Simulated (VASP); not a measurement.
# Which native defect does Gd3Sn7 form most easily?, part 3 of 7

Aim: formation energies of the vacancies and antisites of Gd3Sn7, in the two limits of its composition. The start is a cell from a database of measured crystal structures.

VASP 6.6.1, plane waves and PAW; the level of theory is named at each step.

So far. Step 2 (The host at zero pressure): The run ended after 16 ionic steps, 0.498 eV below its first step, once forces and stress met EDIFFG = -0.03. Step 3 (The supercell without the defect): The host is treated as a metal, as its relaxation found a gap under 0.3 eV or none, and only the neutral defect is run.

**4. Reference Gd**

This step: LDA, 4f electrons in the core; plane waves and PAW (Gd_3) (VASP 6.6.1).

System of this step: Gd. Symmetry: P6_3/mmc, No. 194, hexagonal system. The conventional cell has a = 3.640 Å, b = 3.640 Å, c = 5.780 Å, α = 90.00°, β = 90.00°, γ = 120.00°. Gd has 12 Gd at 3.57 to 3.64 Å nearest.

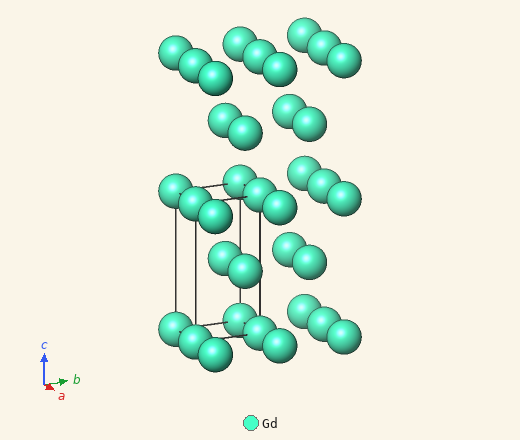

The cell of this step (gadolinium teal). 2×2×2 cells are drawn. Some periodic images of atoms are drawn too.

The reference for Gd is its crystal, relaxed at the cutoff of the large cell.

File INCAR:

```
SYSTEM = Gd
PREC = Normal
ENCUT = 300
EDIFF = 1E-05
NELM = 120
ISMEAR = 1
SIGMA = 0.1
LREAL = Auto
ALGO = Fast
GGA = CA
NBANDS = 15
LASPH = .TRUE.
LORBIT = 11
LWAVE = .FALSE.
LCHARG = .FALSE.
KPAR = 8
IBRION = 2
NSW = 25
ISIF = 3
EDIFFG = -0.02
POTIM = 0.4
```

File POSCAR:

```
Gd
1.0
    3.6400000000      0.0000000000      0.0000000000
   -1.8200000000      3.1523324698      0.0000000000
    0.0000000000      0.0000000000      5.7803200000
Gd
2
Direct
    0.0000000000      0.0000000000      0.0000000000
    0.3333333333      0.6666666667      0.5000000000
```

File KPOINTS:

```
Automatic mesh
0
Gamma
8 8 5
0 0 0
```

PAW data sets: Gd_3 (PBE family, release 64).

On the command line:

```bash
> mpirun -np 8 vasp_std
```

Output:

```text
[banner, memory and clock lines left out]
running    8 mpi-ranks, on    1 nodes
 distrk:  each k-point on    1 cores,    8 groups
 distr:  one band on    1 cores,    1 groups

 POSCAR found type information on POSCAR Gd
 POSCAR found :  1 types and       2 ions
 [... a notice as in an earlier step ...]

|                                                                             |
|               ----> ADVICE to this user running VASP <----                  |
|                                                                             |
|     You have a (more or less) 'small supercell' and for smaller cells       |
|     it is recommended to use the reciprocal-space projection scheme!        |
|     The real-space optimization is not efficient for small cells and it     |
|     is also less accurate ...                                               |
|     Therefore, set LREAL=.FALSE. in the INCAR file.                         |
|                                                                             |

 [... a notice as in an earlier step ...]

 LDA part: xc-table for (Slater(with rela. corr.)+CA(PZ))
 , standard interpolation
 POSCAR, INCAR and KPOINTS ok, starting setup
 FFT: planning ... GRIDC
 FFT: planning ... GRID_SOFT
 FFT: planning ... GRID
 WAVECAR not read
 entering main loop
       N       E                     dE             d eps       ncg     rms          rms(c)
DAV:   1     0.294795588847E+02    0.29480E+02   -0.63369E+03   908   0.687E+02
DAV:   2    -0.938784128040E+01   -0.38867E+02   -0.37691E+02  1089   0.171E+02
DAV:   3    -0.104148123578E+02   -0.10270E+01   -0.10106E+01  1250   0.195E+01
DAV:   4    -0.104285969080E+02   -0.13785E-01   -0.13778E-01  1051   0.259E+00
DAV:   5    -0.104289988460E+02   -0.40194E-03   -0.40191E-03  1439   0.290E-01    0.212E+01
RMM:   6    -0.104169901633E+02    0.12009E-01   -0.25456E-02   900   0.999E-01    0.127E+01
RMM:   7    -0.104206433082E+02   -0.36531E-02   -0.64328E-02   930   0.149E+00    0.257E-01
RMM:   8    -0.104203063930E+02    0.33692E-03   -0.60131E-03   917   0.627E-01    0.578E-02
RMM:   9    -0.104203496608E+02   -0.43268E-04   -0.11209E-03   975   0.195E-01    0.411E-02
RMM:  10    -0.104203454052E+02    0.42557E-05   -0.43238E-04   908   0.127E-01    0.449E-02
RMM:  11    -0.104203182607E+02    0.27144E-04   -0.10683E-04   922   0.560E-02    0.192E-02
RMM:  12    -0.104203209037E+02   -0.26429E-05   -0.25530E-05   715   0.169E-02
   1 F= -.10420321E+02 E0= -.10419193E+02  d E =-.104203E+02
 curvature:   0.00 expect dE= 0.000E+00 dE for cont linesearch  0.000E+00
 trial: gam= 0.00000 g(F)=  0.306E-48 g(S)=  0.218E+00 ort = 0.000E+00 (trialstep = 0.100E+01)
 search vector abs. value=  0.218E+00
 bond charge predicted
       N       E                     dE             d eps       ncg     rms          rms(c)
DAV:   1    -0.114358711179E+02   -0.10156E+01   -0.17324E+01   928   0.286E+01    0.465E+00
RMM:   2    -0.107797046907E+02    0.65617E+00   -0.10944E+00   900   0.760E+00    0.233E+00
RMM:   3    -0.105305260711E+02    0.24918E+00   -0.83157E-01   906   0.583E+00    0.813E-01
RMM:   4    -0.105407992788E+02   -0.10273E-01   -0.11197E-01   915   0.281E+00    0.346E-01
RMM:   5    -0.105427488904E+02   -0.19496E-02   -0.19977E-02   952   0.103E+00    0.224E-01
RMM:   6    -0.105431385739E+02   -0.38968E-03   -0.53267E-03   900   0.509E-01    0.111E-01
RMM:   7    -0.105428932218E+02    0.24535E-03   -0.23163E-03   938   0.326E-01    0.452E-02
RMM:   8    -0.105429543530E+02   -0.61131E-04   -0.61231E-04  1024   0.156E-01    0.630E-02
RMM:   9    -0.105429388236E+02    0.15529E-04   -0.69116E-05   818   0.543E-02    0.605E-02
RMM:  10    -0.105429242543E+02    0.14569E-04   -0.24972E-05   667   0.285E-02    0.611E-02
RMM:  11    -0.105429288805E+02   -0.46263E-05   -0.56241E-06   590   0.143E-02
   2 F= -.10542929E+02 E0= -.10541506E+02  d E =-.122608E+00
[...]
3 F= -.10543720E+02 E0= -.10542339E+02  d E =-.123399E+00
[...]
4 F= -.10543486E+02 E0= -.10542220E+02  d E =-.123165E+00
[...]
5 F= -.10543917E+02 E0= -.10542587E+02  d E =-.123596E+00
 curvature:  -0.59 expect dE=-0.360E-04 dE for cont linesearch -0.116E-06
 ZBRENT: interpolating
 opt :   1.0807  next Energy=   -10.543917 (dE=-0.124E+00)
 bond charge predicted
       N       E                     dE             d eps       ncg     rms          rms(c)
DAV:   1    -0.105443981596E+02   -0.48781E-03   -0.91702E-03   998   0.673E-01    0.109E-01
RMM:   2    -0.105440349303E+02    0.36323E-03   -0.59340E-04   902   0.178E-01    0.538E-02
RMM:   3    -0.105438940440E+02    0.14089E-03   -0.48154E-04   905   0.137E-01    0.180E-02
RMM:   4    -0.105439000450E+02   -0.60010E-05   -0.62907E-05   901   0.664E-02
   6 F= -.10543900E+02 E0= -.10542547E+02  d E =-.123579E+00
 curvature:  -0.67 expect dE=-0.476E-04 dE for cont linesearch -0.129E-04
 trial: gam=-0.00907 g(F)=  0.528E-49 g(S)=  0.710E-04 ort = 0.205E-02 (trialstep = 0.102E+01)
 search vector abs. value=  0.518E-04
 reached required accuracy - stopping structural energy minimisation
```

It took 8 s on 8 MPI ranks of Intel Xeon Platinum 8259CL at 2.50GHz (Skylake/Cascade Lake), shared host; peak memory 0.98 GiB.

From OUTCAR (step 4):

```text
  LATTYP: Found a hexagonal cell.
 ALAT       =     3.6400000000
 C/A-ratio  =     1.5880000000

 Subroutine GETGRP returns: Found 24 space group operations
 (whereof 12 operations were pure point group operations)

The static configuration has the point symmetry D_3h.
 The point group associated with its full space group is D_6h.

 Found     30 irreducible k-points:

   k-points           NKPTS =     30   k-points in BZ     NKDIM =     30   number of bands    NBANDS=     15

   dimension x,y,z NGX =    16 NGY =   16 NGZ =   24
   dimension x,y,z NGXF=    32 NGYF=   32 NGZF=   48

   ENCUT  =  300.0 eV  22.05 Ry    4.70 a.u.   5.14  5.14  8.16*2*pi/ulx,y,z

   NELECT =      18.0000    total number of electrons

 E-fermi :   3.5513

 k-point     1 :       0.0000    0.0000    0.0000
  band No.  band energies     occupation
    ...
      4     -17.4636      2.00000
      5     -17.4636      2.00000
      6     -17.4022      2.00000
      7      -1.2821      2.00000
      8       1.2616      2.00000
      9       5.2806     -0.00000
     10       5.2806     -0.00000
     11       5.5638      0.00000
     12       5.6606      0.00000
     13       6.0479      0.00000
    ...

 k-point     2 :       0.1250    0.0000    0.0000
  band No.  band energies     occupation
    ...
      4     -17.5888      2.00000
      5     -17.4788      2.00000
      6     -17.4269      2.00000
      7      -0.8508      2.00000
      8       1.6652      2.00000
      9       4.5219     -0.00000
     10       4.9156     -0.00000
     11       5.6150      0.00000
     12       5.6934      0.00000
     13       6.1519      0.00000
    ...

  Total       -0.0397113     -0.0397113      0.0229171      0.0000000      0.0000000     -0.0000000
  in kB       -1.0858146     -1.0858146      0.6266147      0.0000000      0.0000000     -0.0000000
  external PRESSURE =      -0.5150048 kB  Pullay stress =       0.0000000 kB

  energy-cutoff  :      300.00
  volume of cell :       58.60
      direct lattice vectors                 reciprocal lattice vectors
     3.494846640  0.000000000  0.000000000     0.286135588  0.165200459 -0.000000000
    -1.747423320  3.026625973 -0.000000000     0.000000000  0.330400918 -0.000000000
     0.000000000  0.000000000  5.539651079    -0.000000000  0.000000000  0.180516784

 POSITION                                       TOTAL-FORCE (eV/Angst)
 -----------------------------------------------------------------------------------
     -0.00000      0.00000     -0.00000        -0.000000     -0.000000     -0.000000
     -0.00000      2.01775      2.76983         0.000000      0.000000      0.000000
 -----------------------------------------------------------------------------------
    total drift:                                0.000000     -0.000000     -0.000000

  FREE ENERGIE OF THE ION-ELECTRON SYSTEM (eV)
  ---------------------------------------------------
  free  energy   TOTEN  =       -10.5439000450 eV

  energy  without entropy=      -10.5398413550  energy(sigma->0) =      -10.54254715

 total charge
# of ion       s       p       d       tot
------------------------------------------
    1        0.368   6.257   1.272   7.898
    2        0.368   6.257   1.272   7.898
--------------------------------------------------
tot          0.736  12.515   2.545  15.795

[... 1 part as in an earlier step ...]

[... 7 further parts left out ...]
```

After so large a change of volume the plane waves of the start cell no longer fit, so the final stress carries a basis-set error. The run keeps the 24 symmetry operations of its start, so it cannot find a distortion of lower symmetry.

Step by step:

| step | energy less that of the first step (eV) | largest force (eV/Å) | pressure (GPa) | volume (Å³) |
| --- | --- | --- | --- | --- |
| 1 | 0.0000 | 0.0000 | -4.69 | 66.33 |
| 2 | -0.1226 | 0.0000 | -0.32 | 59.15 |
| 3 | -0.1234 | 0.0000 | -0.20 | 58.79 |
| 4 | -0.1232 | 0.0000 | 0.21 | 58.07 |
| 5 | -0.1236 | 0.0000 | 0.00 | 58.45 |
| 6 | -0.1236 | 0.0000 | -0.05 | 58.60 |

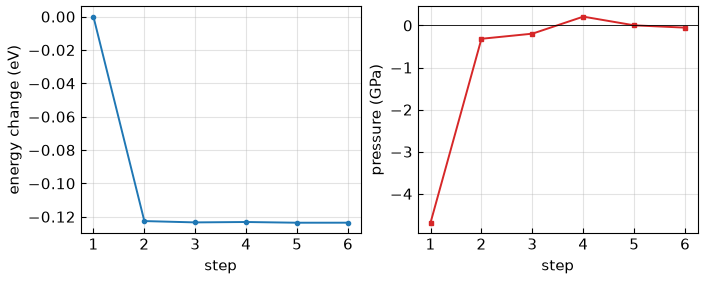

Energy and pressure along the relaxation.

| conventional cell, symmetrised | before | after | change |
| --- | --- | --- | --- |
| a (Å) | 3.640 | 3.495 | -4.0 % |
| b (Å) | 3.640 | 3.495 | -4.0 % |
| c (Å) | 5.780 | 5.540 | -4.2 % |
| volume (Å³/atom) | 33.16 | 29.30 | -11.7 % |

Final coordinates:

```xyz
2
Lattice="3.4948 0.0000 0.0000 -1.7474 3.0266 0.0000 0.0000 0.0000 5.5397" Properties=species:S:1:pos:R:3 pbc="T T T"
Gd    0.0000    0.0000    0.0000
Gd    0.0000    2.0178    2.7698
```

This step gave:

```yaml
electronic_cycles: 43
electrons: 18
free_energy_toten: -10.54 eV
energy_at_zero_smearing: -10.54 eV
fermi_energy: 3.551 eV
```

The run ended after 6 ionic steps, 0.124 eV below its first step, once forces and stress met EDIFFG = -0.02.

Energy at zero smearing: -10.54255 eV.

**5. Reference Sn**

This step: LDA; plane waves and PAW (Sn) (VASP 6.6.1).

System of this step: Sn. It takes space group I4_1/amd (No. 141, tetragonal). The conventional cell has a = 5.820 Å, b = 5.820 Å, c = 3.178 Å, α = 90.00°, β = 90.00°, γ = 90.00°. Nearest to Sn lie 6 Sn at 3.02 to 3.18 Å.

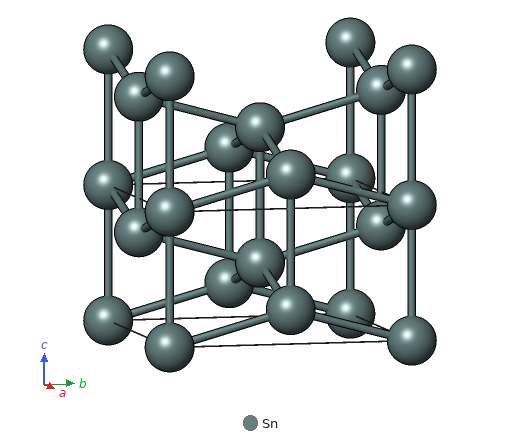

The cell of this step (tin teal). 1×1×2 conventional cells are drawn. Some periodic images of atoms are drawn too.

The reference for Sn is its crystal, relaxed at the cutoff of the large cell.

Changes to INCAR since step 4:

```diff
@@ -1,2 +1,2 @@
-SYSTEM = Gd
+SYSTEM = Sn
 PREC = Normal
@@ -10,4 +10,3 @@
 GGA = CA
-NBANDS = 15
-LASPH = .TRUE.
+NBANDS = 10
 LORBIT = 11
@@ -16,2 +15,3 @@
 KPAR = 8
+LASPH = .TRUE.
 IBRION = 2
```

File POSCAR:

```
Sn
1.0
   -2.9100000000      2.9100000000      1.5888600000
    2.9100000000     -2.9100000000      1.5888600000
    2.9100000000      2.9100000000     -1.5888600000
Sn
2
Direct
    0.0000000000      0.0000000000      0.0000000000
    0.2500000000      0.7500000000      0.5000000000
```

File KPOINTS:

```
Automatic mesh
0
Gamma
10 10 10
0 0 0
```

The projector-augmented-wave data sets are Sn (PBE family, release 64).

On the command line:

```bash
> mpirun -np 8 vasp_std
```

Output:

```text
[banner, memory and clock lines left out]
running    8 mpi-ranks, on    1 nodes
 distrk:  each k-point on    1 cores,    8 groups
 distr:  one band on    1 cores,    1 groups

 POSCAR found type information on POSCAR Sn
 POSCAR found :  1 types and       2 ions
 [... a notice as in an earlier step ...]

 [... a notice as in an earlier step ...]

 [... a notice as in an earlier step ...]

 LDA part: xc-table for (Slater(with rela. corr.)+CA(PZ))
 , standard interpolation
 POSCAR, INCAR and KPOINTS ok, starting setup
 FFT: planning ... GRIDC
 FFT: planning ... GRID_SOFT
 FFT: planning ... GRID
 WAVECAR not read
 entering main loop
       N       E                     dE             d eps       ncg     rms          rms(c)
DAV:   1     0.588846450834E+01    0.58885E+01   -0.21099E+03  2040   0.378E+02
DAV:   2    -0.868650036114E+01   -0.14575E+02   -0.14097E+02  2990   0.605E+01
DAV:   3    -0.903980156664E+01   -0.35330E+00   -0.35171E+00  2572   0.958E+00
DAV:   4    -0.904096692439E+01   -0.11654E-02   -0.11652E-02  2482   0.658E-01
DAV:   5    -0.904097070496E+01   -0.37806E-05   -0.37809E-05  2450   0.372E-02    0.251E+00
RMM:   6    -0.900168985681E+01    0.39281E-01   -0.39466E-03  2040   0.441E-01    0.149E+00
RMM:   7    -0.897811919500E+01    0.23571E-01   -0.11804E-02  2040   0.781E-01    0.642E-02
RMM:   8    -0.897835989140E+01   -0.24070E-03   -0.15176E-03  2040   0.294E-01    0.163E-02
RMM:   9    -0.897836620886E+01   -0.63175E-05   -0.77880E-05  1978   0.745E-02
   1 F= -.89783662E+01 E0= -.89782002E+01  d E =-.897837E+01
 curvature:   0.00 expect dE= 0.000E+00 dE for cont linesearch  0.000E+00
 trial: gam= 0.00000 g(F)=  0.163E-48 g(S)=  0.902E-02 ort = 0.000E+00 (trialstep = 0.100E+01)
 search vector abs. value=  0.902E-02
 bond charge predicted
       N       E                     dE             d eps       ncg     rms          rms(c)
DAV:   1    -0.898701413242E+01   -0.86542E-02   -0.16337E-01  2362   0.200E+00    0.258E-01
RMM:   2    -0.898439292675E+01    0.26212E-02   -0.16216E-03  2040   0.251E-01    0.144E-01
RMM:   3    -0.898303115673E+01    0.13618E-02   -0.17775E-03  2040   0.227E-01    0.187E-02
RMM:   4    -0.898304639692E+01   -0.15240E-04   -0.94797E-05  2040   0.655E-02    0.156E-02
RMM:   5    -0.898304877196E+01   -0.23750E-05   -0.12836E-05  1605   0.261E-02
   2 F= -.89830488E+01 E0= -.89829367E+01  d E =-.468256E-02
[...]
3 F= -.89830520E+01 E0= -.89829384E+01  d E =-.468584E-02
[...]
4 F= -.89830517E+01 E0= -.89829358E+01  d E =-.468549E-02
[...]
5 F= -.89838568E+01 E0= -.89838394E+01  d E =-.805067E-03
[...]
6 F= -.89848614E+01 E0= -.89851586E+01  d E =-.180967E-02
[...]
7 F= -.89850424E+01 E0= -.89853060E+01  d E =-.199068E-02
 curvature:  -0.94 expect dE=-0.172E-03 dE for cont linesearch -0.168E-03
 ZBRENT: interpolating
 opt :   3.2459  next Energy=    -8.985142 (dE=-0.209E-02)
 bond charge predicted
       N       E                     dE             d eps       ncg     rms          rms(c)
DAV:   1    -0.898517268506E+01   -0.13131E-03   -0.42738E-03  2330   0.271E-01    0.339E-02
RMM:   2    -0.898513184887E+01    0.40836E-04   -0.78195E-05  2024   0.522E-02    0.184E-02
RMM:   3    -0.898511034680E+01    0.21502E-04   -0.29006E-05  1975   0.270E-02    0.131E-03
RMM:   4    -0.898511051061E+01   -0.16381E-06   -0.15493E-06  1138   0.857E-03
   8 F= -.89851105E+01 E0= -.89854204E+01  d E =-.205882E-02
 curvature:  -0.56 expect dE=-0.324E-04 dE for cont linesearch -0.898E-05
 trial: gam= 0.00000 g(F)=  0.353E-48 g(S)=  0.582E-04 ort =-0.119E-03 (trialstep = 0.144E+01)
 search vector abs. value=  0.582E-04
 reached required accuracy - stopping structural energy minimisation
```

Elapsed: 13 s, on 8 MPI ranks; peak memory 1 GiB; 79 s of CPU time.

From OUTCAR (step 5):

```text
   k-points           NKPTS =    102   k-points in BZ     NKDIM =    102   number of bands    NBANDS=     10

   ENCUT  =  300.0 eV  22.05 Ry    4.70 a.u.   6.23  6.23  6.23*2*pi/ulx,y,z

   NELECT =       8.0000    total number of electrons

 E-fermi :   5.2530

 k-point     1 :       0.0000    0.0000    0.0000
  band No.  band energies     occupation
      1      -6.1386      2.00000
      2       1.3970      2.00000
      3       3.0923      2.00000
      4       3.0923      2.00000
      5       8.1639      0.00000
      6      11.3629      0.00000
      7      11.3629      0.00000
      8      12.5217      0.00000
      9      12.6179      0.00000
    ...

  Total       -0.0382797     -0.0382797     -0.0092237      0.0000000     -0.0000000      0.0000000
  in kB       -1.1601762     -1.1601762     -0.2795502      0.0000000     -0.0000000      0.0000000
  external PRESSURE =      -0.8666342 kB  Pullay stress =       0.0000000 kB

 POSITION                                       TOTAL-FORCE (eV/Angst)
 -----------------------------------------------------------------------------------
      0.00000      0.00000      0.00000        -0.000000     -0.000000      0.000000
      2.91431      0.00000      0.77802         0.000000      0.000000     -0.000000
 -----------------------------------------------------------------------------------
    total drift:                                0.000000      0.000000     -0.000000

  FREE ENERGIE OF THE ION-ELECTRON SYSTEM (eV)
  ---------------------------------------------------
  free  energy   TOTEN  =        -8.9851105106 eV

  energy  without entropy=       -8.9860402891  energy(sigma->0) =       -8.98542044

[... 1 part as in an earlier step ...]

[... 15 further parts left out ...]
```

The PAW data sets were made with PBE, though LDA sets exist; this is a small mismatch. The run keeps the 16 symmetry operations of its start, so it cannot find a distortion of lower symmetry.

The steps of the relaxation:

| step | energy less that of the first step (eV) | largest force (eV/Å) | pressure (GPa) | volume (Å³) |
| --- | --- | --- | --- | --- |
| 1 | 0.0000 | 0.0000 | -1.08 | 53.82 |
| 2 | -0.0047 | 0.0000 | 0.17 | 52.69 |
| 3 | -0.0047 | 0.0000 | 0.17 | 52.71 |
| 4 | -0.0047 | 0.0000 | 0.14 | 52.74 |
| 5 | -0.0055 | 0.0000 | 0.11 | 52.78 |
| 6 | -0.0065 | 0.0000 | -0.11 | 52.89 |
| 7 | -0.0067 | 0.0000 | 0.04 | 52.84 |
| 8 | -0.0067 | 0.0000 | -0.09 | 52.86 |

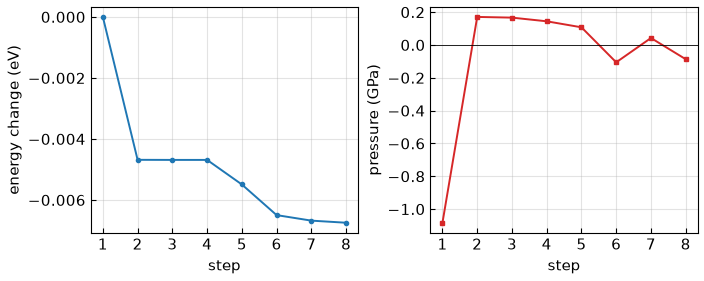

Energy and pressure along the relaxation.

| conventional cell, symmetrised | before | after | change |
| --- | --- | --- | --- |
| a (Å) | 5.820 | 5.829 | +0.1 % |
| b (Å) | 5.820 | 5.829 | +0.1 % |
| c (Å) | 3.178 | 3.112 | -2.1 % |
| volume (Å³/atom) | 26.91 | 26.43 | -1.8 % |

The relaxed structure:

```
Sn
1.0
    -2.91431    2.91431    1.55605
     2.91431   -2.91431    1.55605
     2.91431    2.91431   -1.55605
Sn
2
Cartesian
  0.0000 0.0000 0.0000
  2.9143 0.0000 0.7780
```

Numbers from this step:

* electronic cycles: 34
* electrons: 8
* free energy (TOTEN): -8.985 eV
* energy at zero smearing: -8.985 eV
* Fermi energy: 5.253 eV

The run ended after 8 ionic steps, 0.007 eV below its first step, once forces and stress met EDIFFG = -0.02.

Energy at zero smearing: -8.98542 eV.

(Part 3 of 7 ends here.)

[Lines on the potential files, build, host, timing and source positions are cut from VASP's logs without a mark.]

[Logs are printed without paths, hosts, clocks, repeated set-up lines and the standing remarks that a program may print on its own settings, such as how far it seeks lower states.]

[Hosts, paths, dates, database ids (printed as entryN), source tags and the programs' standing remarks are cut or masked in the printed files.]

[Runs that stopped without an error message from VASP are left out.]

[In band tables of VASP the shares of atoms and orbitals are scaled to a sum of 1 inside the atoms' spheres.]
